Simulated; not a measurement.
# CH₂ClFOZn: a spread of methods and bases

How do the results and run time of CH₂ClFOZn respond when the settings are drawn wide?

The runs use an electronic-structure code, Gaussian basis; the settings change from run to run.

## (1) The geometry

The structure was relaxed beforehand with PBE0-D4 in a triple-zeta def2 set.

SMILES `O[CH](Cl)[Zn][F]`, 7 atoms, charge 0, spin multiplicity 1.

Atoms are counted from 1 here; the program's logs count them from 0.

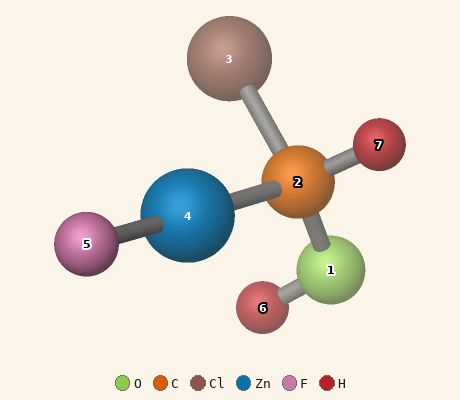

The structure; oxygen green, carbon orange, chlorine brown, zinc blue, fluorine pink, hydrogen red; atoms are numbered from 1 in the order of the file.

Geometry (Å):

```mol
CH2ClFOZn
  3D, bonds by distance, orders not assigned

  7  6  0  0  0  0  0  0  0  0999 V2000
   -0.2327   -0.2614    1.5554 O   0  0
    0.4606   -0.0181    0.3907 C   0  0
    1.2482   -1.5478   -0.2536 Cl  0  0
   -0.4719    0.7030   -1.1642 Zn  0  0
   -1.3060    1.3204   -2.5709 F   0  0
   -1.0054   -0.8035    1.3746 H   0  0
    1.3072    0.6075    0.6681 H   0  0
  1  2  8  0
  2  3  8  0
  2  4  8  0
  4  5  8  0
  1  6  8  0
  2  7  8  0
M  END
```

## (2) PBE0/def2-SVP

Options: atoms shaken by 0.08 Å, high accuracy.

The input, in.yaml:

```yaml
crystal:
  periodic: [false, false, false]
  atoms:
    - {symbol: O, position_ang: [-0.259132, -0.216595, 1.422976]}
    - {symbol: C, position_ang: [0.424648, -0.002487, 0.264724]}
    - {symbol: Cl, position_ang: [1.266631, -1.502094, -0.297255]}
    - {symbol: Zn, position_ang: [-0.357586, 0.715942, -1.270807]}
    - {symbol: F, position_ang: [-1.247822, 1.258400, -2.589851]}
    - {symbol: H, position_ang: [-1.080899, -0.870147, 1.186594]}
    - {symbol: H, position_ang: [1.349026, 0.546997, 0.611983]}
basis:
  gaussian: {orbitals: def2-SVP}
hamiltonian: {xc: {name: PBE0}}
accuracy: high
```

Run with:

```bash
dft run in.yaml --threads 4 --pin off --events-out ev --progress --plain --max-ram 10444MiB
```

Standard output:

```text
Functional definition: PBE0
  name "PBE0"
  cite "Adamo & Barone, J. Chem. Phys. 110, 6158 (1999) doi:10.1063/1.478522"
  cite "Perdew, Burke & Ernzerhof, Phys. Rev. Lett. 77, 3865 (1996) doi:10.1103/PhysRevLett.77.3865"
  parent pbe
  parameter a = 0.25
  parameter kappa = 0.804
  parameter beta = 0.06672455060314922
  exchange = (1 - a)*pbe_x(kappa = kappa, mu = beta*pi^2/3) + a*exact_x
  correlation = pbe_c(beta = beta)
2122 factors; integrals over basis functions are off by at most 1.1e-8 eV
mean field evaluation 1: about -66736.9026 eV, gradient 6.1e1 eV
mean field evaluation 2: about -66725.0495 eV, gradient 1.1e2 eV
mean field evaluation 4: about -66743.1213 eV, gradient 5.0e0 eV
mean field evaluation 8: about -66743.4088 eV, gradient 2.0e-1 eV
mean field evaluation 16: about -66743.4089 eV, gradient 1.6e-4 eV
mean field -66743.40891883 eV, -2452.7750374596 hartree, gradient 4.4e-8 eV, S^2 0.000000; 0 other end points of the search recorded, 0 dependent functions left out
reference -66743.40892227 eV, -2452.7750375861 hartree; 36, 36 occupied and 65, 65 virtual orbitals, 2122 factors
Total energy: -66743.40892227 eV, -2452.7750375861 hartree
```

It took 2.2 s on 4 threads of Intel Xeon Platinum 8488C, shared host; peak memory 0.46 GiB.

## (3) B3LYP5/def2-TZVPP

Set apart from the defaults: charge -1, multiplicity 2, a grid of angular degree 11, the search for lower states set to off.

The input, in.yaml:

```yaml
crystal:
  periodic: [false, false, false]
  atoms:
    - {symbol: O, position_ang: [-0.232692, -0.261405, 1.555388]}
    - {symbol: C, position_ang: [0.460579, -0.018066, 0.390660]}
    - {symbol: Cl, position_ang: [1.248185, -1.547848, -0.253601]}
    - {symbol: Zn, position_ang: [-0.471861, 0.702999, -1.164206]}
    - {symbol: F, position_ang: [-1.305961, 1.320367, -2.570897]}
    - {symbol: H, position_ang: [-1.005439, -0.803502, 1.374552]}
    - {symbol: H, position_ang: [1.307199, 0.607454, 0.668115]}
basis:
  gaussian: {orbitals: def2-TZVPP, final_grid: {core_spheres: 5, valence_spheres: 4, degree: 11}}
total_charge: -1
magnetization: {spin_polarized: true, initial_magnetization: 1}
hamiltonian: {xc: {name: B3LYP5}}
scf: {lower_state_search: off}
```

Launched as before.

Standard output (excerpt; [...] marks lines left out):

```text
Functional definition: B3LYP5
  name "B3LYP5"
  cite "Stephens, Devlin, Chabalowski & Frisch, J. Phys. Chem. 98, 11623 (1994) doi:10.1021/j100096a001"
  cite "Becke, Phys. Rev. A 38, 3098 (1988) doi:10.1103/PhysRevA.38.3098"
  cite "Lee, Yang & Parr, Phys. Rev. B 37, 785 (1988) doi:10.1103/PhysRevB.37.785"
  cite "Vosko, Wilk & Nusair, Can. J. Phys. 58, 1200 (1980) doi:10.1139/p80-159"
[...]
1482 factors; their error is unknown
[...]
mean field -66773.32488469 eV, -2453.8744289273 hartree, gradient 4.4e-6 eV, S^2 0.751970; 0 other end points of the search recorded, 0 dependent functions left out
reference -66773.32512958 eV, -2453.8744379268 hartree; 37, 36 occupied and 190, 191 virtual orbitals, 1482 factors
Total energy: -66773.32512958 eV, -2453.8744379268 hartree
Checks for a lower state left out: stability, starts, cluster_reference, orbital_swaps, neighbouring_geometries, increment
```

Wall time 3.3 s (4 threads of Intel Xeon Platinum 8488C, shared host); peak memory 0.77 GiB.

⟨S²⟩ 0.752.

## (4) wB97/def2-mTZVP

This run has charge -1, multiplicity 2, restricted open-shell orbitals.

in.yaml, as its differences from that of step 3:

```diff
@@ -11,6 +11,5 @@
 basis:
-  gaussian: {orbitals: def2-TZVPP, final_grid: {core_spheres: 5, valence_spheres: 4, degree: 11}}
+  gaussian: {orbitals: def2-mTZVP}
 total_charge: -1
-magnetization: {spin_polarized: true, initial_magnetization: 1}
-hamiltonian: {xc: {name: B3LYP5}}
-scf: {lower_state_search: off}
+magnetization: {spin_polarized: false, initial_magnetization: 1}
+hamiltonian: {xc: {name: wB97}}
```

Same command.

Standard output (excerpt; [...] marks lines left out):

```text
Functional definition: wB97
  name "wB97"
  cite "Chai & Head-Gordon, J. Chem. Phys. 128, 084106 (2008) doi:10.1063/1.2834918"
  cite "Becke, J. Chem. Phys. 107, 8554 (1997) doi:10.1063/1.475007"
[...]
  # The coefficients of nought are those of the uniform gas.
[...]
      + integral(e_c_pw_opposite_spin*poly(b97_u_opposite, 1, cos1, cos2, cos3, cos4))
1174 factors; their error is unknown
346 factors; integrals over basis functions are off by at most 1.9e-5 eV
[...]
mean field -66781.01335663 eV, -2454.1569750595 hartree, gradient 4.8e-5 eV, S^2 0.750000; 2 other end points of the search recorded, 0 dependent functions left out
reference -66781.01335658 eV, -2454.1569750577 hartree; 37, 36 occupied and 86, 87 virtual orbitals, 1174 factors
Total energy: -66781.01335658 eV, -2454.1569750577 hartree
```

It took 4.3 s on 4 threads of Intel Xeon Platinum 8488C, shared host; peak memory 0.43 GiB.

## (5) BLYP/aug-cc-pVDZ

This run has D3(BJ) with three-body dispersion.

in.yaml, as its differences from that of step 4:

```diff
@@ -11,5 +11,3 @@
 basis:
-  gaussian: {orbitals: def2-mTZVP}
-total_charge: -1
-magnetization: {spin_polarized: false, initial_magnetization: 1}
-hamiltonian: {xc: {name: wB97}}
+  gaussian: {orbitals: aug-cc-pVDZ}
+hamiltonian: {xc: {name: BLYP}, dispersion: d3bjatm}
```

Same command.

Standard output:

```text
Functional definition: BLYP
  name "BLYP"
  cite "Becke, Phys. Rev. A 38, 3098 (1988) doi:10.1103/PhysRevA.38.3098"
  cite "Lee, Yang & Parr, Phys. Rev. B 37, 785 (1988) doi:10.1103/PhysRevB.37.785"
  parameter beta = 0.0042
  parameter a = 0.04918
  parameter b = 0.132
  parameter c = 0.2533
  parameter d = 0.349
  exchange = b88_x(beta = beta)
  correlation = lyp_c(a = a, b = b, c = c, d = d)
1639 factors; their error is unknown
mean field evaluation 1: about -66764.3563 eV, gradient 9.9e1 eV
mean field evaluation 2: about -66613.4440 eV, gradient 2.9e2 eV
mean field evaluation 4: about -66777.9225 eV, gradient 3.9e1 eV
mean field evaluation 8: about -66780.1410 eV, gradient 5.0e-1 eV
mean field evaluation 16: about -66780.1098 eV, gradient 5.5e-4 eV
mean field -66780.10975536 eV, -2454.1237683254 hartree, gradient 2.0e-5 eV, S^2 0.000000; 0 other end points of the search recorded, 0 dependent functions left out
reference -66780.11014365 eV, -2454.1237825946 hartree; 36, 36 occupied and 137, 137 virtual orbitals, 1639 factors
Total energy: -66780.43669003 eV, -2454.1357829527 hartree
```

Wall time 1.6 s (4 threads of Intel Xeon Platinum 8488C, shared host); peak memory 0.29 GiB.

## (6) wB97/aug-pcseg-2

Options: unrestricted orbitals, high accuracy.

in.yaml, as its differences from that of step 5:

```diff
@@ -11,3 +11,6 @@
 basis:
-  gaussian: {orbitals: aug-cc-pVDZ}
-hamiltonian: {xc: {name: BLYP}, dispersion: d3bjatm}
+  gaussian: {orbitals: aug-pcseg-2}
+magnetization: {spin_polarized: true, initial_magnetization: 0}
+hamiltonian: {xc: {name: wB97}}
+accuracy: high
+output: {forces: true}
```

Same command.

Standard output (excerpt; [...] marks lines left out):

```text
Functional definition: wB97
  name "wB97"
  cite "Chai & Head-Gordon, J. Chem. Phys. 128, 084106 (2008) doi:10.1063/1.2834918"
  cite "Becke, J. Chem. Phys. 107, 8554 (1997) doi:10.1063/1.475007"
[...]
  # The coefficients of nought are those of the uniform gas.
[...]
      + integral(e_c_pw_opposite_spin*poly(b97_u_opposite, 1, cos1, cos2, cos3, cos4))
4966 factors; integrals over basis functions are off by at most 4.7e-9 eV
1099 factors; integrals over basis functions are off by at most 2.8e-9 eV
[...]
mean field -66783.96789316 eV, -2454.2655522743 hartree, gradient 7.2e-8 eV, S^2 0.000000; 0 other end points of the search recorded, 0 dependent functions left out
[...]
reference -66783.96789146 eV, -2454.2655522119 hartree; 36, 36 occupied and 279, 279 virtual orbitals, 4966 factors
Total energy: -66783.96789146 eV, -2454.2655522119 hartree
Atom 0 at    -0.232692    -0.261405     1.555388 Å, force    -0.285893    -0.204332     0.224083 eV/Å
Atom 1 at     0.460579    -0.018066     0.390660 Å, force     0.274200     0.028678    -0.534384 eV/Å
Atom 2 at     1.248185    -1.547848    -0.253601 Å, force    -0.100411     0.160717     0.128203 eV/Å
Atom 3 at    -0.471861     0.702999    -1.164206 Å, force    -0.029345    -0.006005     0.010664 eV/Å
Atom 4 at    -1.305961     1.320367    -2.570897 Å, force     0.064147    -0.037968     0.102706 eV/Å
Atom 5 at    -1.005439    -0.803502     1.374552 Å, force     0.085682     0.075866     0.061878 eV/Å
Atom 6 at     1.307199     0.607454     0.668115 Å, force    -0.008380    -0.016956     0.006851 eV/Å
Dipole moment:    -0.057739     0.052807     0.309926 e Å
```

It took 61 s on 4 threads of Intel Xeon Platinum 8488C, shared host; peak memory 4.5 GiB.

Largest force 0.601 eV/Å, dipole 1.54 D, ⟨S²⟩ 0.000.

## (7) PBEsol/6-31G*

Options: a point charge of -1.00 e beside it.

in.yaml, as its differences from that of step 6:

```diff
@@ -11,6 +11,4 @@
 basis:
-  gaussian: {orbitals: aug-pcseg-2}
-magnetization: {spin_polarized: true, initial_magnetization: 0}
-hamiltonian: {xc: {name: wB97}}
-accuracy: high
+  gaussian: {orbitals: "6-31G*", point_charges: [{charge: -1.00, position_ang: [5.330, -0.342, 0.579]}]}
+hamiltonian: {xc: {name: PBEsol}}
 output: {forces: true}
```

The command is unchanged.

Standard output (excerpt; [...] marks lines left out):

```text
Functional definition: PBEsol
  name "PBEsol"
  cite "Perdew et al., Phys. Rev. Lett. 100, 136406 (2008) doi:10.1103/PhysRevLett.100.136406"
  cite "Perdew, Burke & Ernzerhof, Phys. Rev. Lett. 77, 3865 (1996) doi:10.1103/PhysRevLett.77.3865"
  parent pbesol
[...]
1127 factors; their error is unknown
[...]
mean field -66673.16130411 eV, -2450.1934852342 hartree, gradient 6.7e-5 eV, S^2 0.000000; 0 other end points of the search recorded, 0 dependent functions left out
[...]
reference -66673.16134896 eV, -2450.1934868824 hartree; 36, 36 occupied and 68, 68 virtual orbitals, 1127 factors
Total energy: -66673.16134896 eV, -2450.1934868824 hartree
Atom 0 at    -0.232692    -0.261405     1.555388 Å, force     0.516253     0.634566     0.512106 eV/Å
Atom 1 at     0.460579    -0.018066     0.390660 Å, force    -0.622052     0.064901    -0.790946 eV/Å
Atom 2 at     1.248185    -1.547848    -0.253601 Å, force    -0.126598    -0.119026    -0.194358 eV/Å
Atom 3 at    -0.471861     0.702999    -1.164206 Å, force     0.124253     0.002170    -0.050600 eV/Å
Atom 4 at    -1.305961     1.320367    -2.570897 Å, force     0.397552    -0.357028     0.726814 eV/Å
Atom 5 at    -1.005439    -0.803502     1.374552 Å, force    -0.644454    -0.557524    -0.301512 eV/Å
Atom 6 at     1.307199     0.607454     0.668115 Å, force     0.388543     0.268197     0.098701 eV/Å
Dipole moment:     0.094039    -0.006158     0.339246 e Å
```

It took 0.75 s on 4 threads of Intel Xeon Platinum 8488C, shared host.

Largest force 1.008 eV/Å, dipole 1.69 D.

## (8) PBE0/cc-pVTZ-DK

This run has finite nuclei, high accuracy.

in.yaml, as its differences from that of step 7:

```diff
@@ -11,4 +11,4 @@
 basis:
-  gaussian: {orbitals: "6-31G*", point_charges: [{charge: -1.00, position_ang: [5.330, -0.342, 0.579]}]}
-hamiltonian: {xc: {name: PBEsol}}
-output: {forces: true}
+  gaussian: {orbitals: cc-pVTZ-DK, nuclear_model: gaussian}
+hamiltonian: {xc: {name: PBE0}}
+accuracy: high
```

The command is unchanged.

Standard output:

```text
Functional definition: PBE0
  name "PBE0"
  cite "Adamo & Barone, J. Chem. Phys. 110, 6158 (1999) doi:10.1063/1.478522"
  cite "Perdew, Burke & Ernzerhof, Phys. Rev. Lett. 77, 3865 (1996) doi:10.1103/PhysRevLett.77.3865"
  parent pbe
  parameter a = 0.25
  parameter kappa = 0.804
  parameter beta = 0.06672455060314922
  exchange = (1 - a)*pbe_x(kappa = kappa, mu = beta*pi^2/3) + a*exact_x
  correlation = pbe_c(beta = beta)
3753 factors; integrals over basis functions are off by at most 7.7e-9 eV
mean field evaluation 1: about -67247.4374 eV, gradient 7.0e1 eV
mean field evaluation 2: about -67228.1498 eV, gradient 1.4e2 eV
mean field evaluation 4: about -67254.5398 eV, gradient 7.8e0 eV
mean field evaluation 8: about -67254.8568 eV, gradient 9.4e-1 eV
mean field evaluation 16: about -67254.8586 eV, gradient 2.2e-4 eV
mean field -67254.85859053 eV, -2471.5704662215 hartree, gradient 4.5e-8 eV, S^2 0.000000; 0 other end points of the search recorded, 0 dependent functions left out
reference -67254.85859395 eV, -2471.5704663471 hartree; 36, 36 occupied and 184, 184 virtual orbitals, 3753 factors
Total energy: -67254.85859395 eV, -2471.5704663471 hartree
Relativity: scalar
```

It took 10 s on 4 threads of Intel Xeon Platinum 8488C, shared host; peak memory 1.4 GiB.

## (9) r2SCAN0/6-31G*

Options: atoms shaken by 0.15 Å, the search for lower states set to light.

The input, in.yaml:

```yaml
crystal:
  periodic: [false, false, false]
  atoms:
    - {symbol: O, position_ang: [-0.059881, -0.237716, 1.397935]}
    - {symbol: C, position_ang: [0.503505, 0.004046, 0.449627]}
    - {symbol: Cl, position_ang: [1.037795, -1.304922, -0.248218]}
    - {symbol: Zn, position_ang: [-0.399594, 0.720263, -1.089607]}
    - {symbol: F, position_ang: [-1.215348, 1.678352, -2.640196]}
    - {symbol: H, position_ang: [-0.868638, -0.767023, 1.324541]}
    - {symbol: H, position_ang: [1.175063, 0.536459, 0.731910]}
basis:
  gaussian: {orbitals: "6-31G*"}
hamiltonian: {xc: {name: r2SCAN0}}
scf: {lower_state_search: light}
```

Same command.

Standard output (excerpt; [...] marks lines left out):

```text
Functional definition: r2SCAN0
  name "r2SCAN0"
  cite "Bursch, Neugebauer, Ehlert & Grimme, J. Chem. Phys. 156, 134105 (2022) doi:10.1063/5.0086040"
  cite "Furness, Kaplan, Ning, Perdew & Sun, J. Phys. Chem. Lett. 11, 8208 (2020) doi:10.1021/acs.jpclett.0c02405"
  cite "Furness, Kaplan, Ning, Perdew & Sun, J. Phys. Chem. Lett. 11, 9248 (2020) doi:10.1021/acs.jpclett.0c03077"
  parent r2scan
[...]
948 factors; integrals over basis functions are off by at most 7.9e-4 eV
[...]
mean field -66756.01267168 eV, -2453.2382168336 hartree, gradient 5.7e-5 eV, S^2 0.000000; 0 other end points of the search recorded, 0 dependent functions left out
reference -66756.01268357 eV, -2453.2382172707 hartree; 36, 36 occupied and 68, 68 virtual orbitals, 948 factors
Total energy: -66756.01268357 eV, -2453.2382172707 hartree
```

Wall time 1.6 s (4 threads of Intel Xeon Platinum 8488C, shared host); peak memory 0.26 GiB.

## (10) r2SCAN/def2-SVPD

This run has charge +1, multiplicity 2, rVV10 dispersion.

The input, in.yaml:

```yaml
crystal:
  periodic: [false, false, false]
  atoms:
    - {symbol: O, position_ang: [-0.232692, -0.261405, 1.555388]}
    - {symbol: C, position_ang: [0.460579, -0.018066, 0.390660]}
    - {symbol: Cl, position_ang: [1.248185, -1.547848, -0.253601]}
    - {symbol: Zn, position_ang: [-0.471861, 0.702999, -1.164206]}
    - {symbol: F, position_ang: [-1.305961, 1.320367, -2.570897]}
    - {symbol: H, position_ang: [-1.005439, -0.803502, 1.374552]}
    - {symbol: H, position_ang: [1.307199, 0.607454, 0.668115]}
basis:
  gaussian: {orbitals: def2-SVPD}
total_charge: 1
magnetization: {spin_polarized: true, initial_magnetization: 1}
hamiltonian: {xc: {name: r2SCAN}, dispersion: rvv10}
output: {forces: true}
```

Launched as before.

Standard output (excerpt; [...] marks lines left out):

```text
Functional definition: r2SCAN+rVV10
  name "r2SCAN+rVV10"
  cite "Furness, Kaplan, Ning, Perdew & Sun, J. Phys. Chem. Lett. 11, 8208 (2020) doi:10.1021/acs.jpclett.0c02405"
  cite "Furness, Kaplan, Ning, Perdew & Sun, J. Phys. Chem. Lett. 11, 9248 (2020) doi:10.1021/acs.jpclett.0c03077"
  cite "Vydrov & Van Voorhis, J. Chem. Phys. 133, 244103 (2010) doi:10.1063/1.3521275"
  cite "Sabatini, Gorni & de Gironcoli, Phys. Rev. B 87, 041108(R) (2013) doi:10.1103/PhysRevB.87.041108"
  cite "Ning et al., Phys. Rev. B 106, 075422 (2022) doi:10.1103/PhysRevB.106.075422"
  parent "r2scan"
[...]
1322 factors; their error is unknown
[...]
mean field -66745.35007567 eV, -2452.8463736579 hartree, gradient 4.9e-5 eV, S^2 0.753987; 6 other end points of the search recorded, 0 dependent functions left out
[...]
reference -66745.35011280 eV, -2452.8463750223 hartree; 36, 35 occupied and 107, 108 virtual orbitals, 1322 factors
Total energy: -66745.35011280 eV, -2452.8463750223 hartree
Atom 0 at    -0.232692    -0.261405     1.555388 Å, force     0.379071     1.463134    -2.040338 eV/Å
Atom 1 at     0.460579    -0.018066     0.390660 Å, force     0.759290    -2.649200     3.110279 eV/Å
Atom 2 at     1.248185    -1.547848    -0.253601 Å, force    -0.740095     0.916527    -0.351464 eV/Å
Atom 3 at    -0.471861     0.702999    -1.164206 Å, force    -0.609184     0.509305    -1.361049 eV/Å
Atom 4 at    -1.305961     1.320367    -2.570897 Å, force     0.314417    -0.236805     0.613585 eV/Å
Atom 5 at    -1.005439    -0.803502     1.374552 Å, force    -0.520672    -0.883397     0.350069 eV/Å
Atom 6 at     1.307199     0.607454     0.668115 Å, force     0.417174     0.880436    -0.321082 eV/Å
Dipole moment:     0.307417    -0.365745     0.895568 e Å
```

Wall time 8 s (4 threads of Intel Xeon Platinum 8488C, shared host); peak memory 0.4 GiB.

Largest force 4.156 eV/Å, ⟨S²⟩ 0.754.

## (11) All runs side by side

| level | charge | multiplicity | geometry | functions | energy (eV) | time |
| --- | --- | --- | --- | --- | --- | --- |
| PBE0/def2-SVP | 0 | 1 | shaken | 101 | -66743.409 | 2.2 s |
| B3LYP5/def2-TZVPP | -1 | 2 | relaxed | 227 | -66773.325 | 3.3 s |
| wB97/def2-mTZVP | -1 | 2 | relaxed | 123 | -66781.013 | 4.3 s |
| BLYP/aug-cc-pVDZ | 0 | 1 | relaxed | 173 | -66780.437 | 1.6 s |
| wB97/aug-pcseg-2 | 0 | 1 | relaxed | 315 | -66783.968 | 61 s |
| PBEsol/6-31G* | 0 | 1 | relaxed, point charge | 104 | -66673.161 | 0.75 s |
| PBE0/cc-pVTZ-DK | 0 | 1 | relaxed | 220 | -67254.859 | 10 s |
| r2SCAN0/6-31G* | 0 | 1 | shaken | 104 | -66756.013 | 1.6 s |
| r2SCAN/def2-SVPD | 1 | 2 | relaxed | 143 | -66745.350 | 8 s |

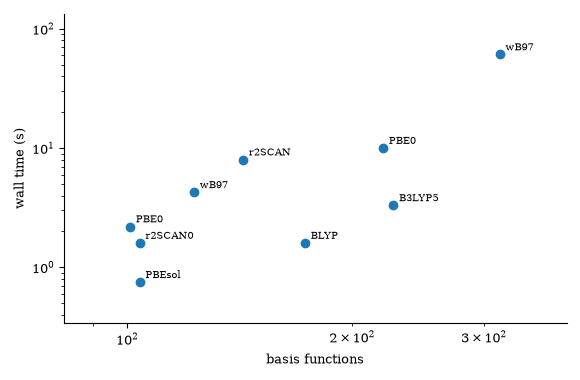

Wall time against the number of basis functions (shared host).

## (12) Results

| quantity | value |
| --- | --- |
| runs | 9 |
| quickest | PBEsol/6-31G*, 0.75 s |
| slowest | wB97/aug-pcseg-2, 61 s |
| spread of total energies, same state and geometry | 474.4 eV |

**Reading.** Run time spans a factor of 81, from PBEsol/6-31G* to wB97/aug-pcseg-2. The jobs differ in tasks and options as well as level. The totals spread over 474 eV; they can't be compared across methods or bases. Some of these runs are scalar-relativistic and others not, which shifts the totals of all-electron atoms past neon by several eV an atom and more; core potentials, where a basis has them, take the core out of the total altogether. At the PBE0-D4/def2-TZVP geometry and in the same state, the sound runs without point charges leave forces up to 0.60 eV/Å (wB97/aug-pcseg-2).
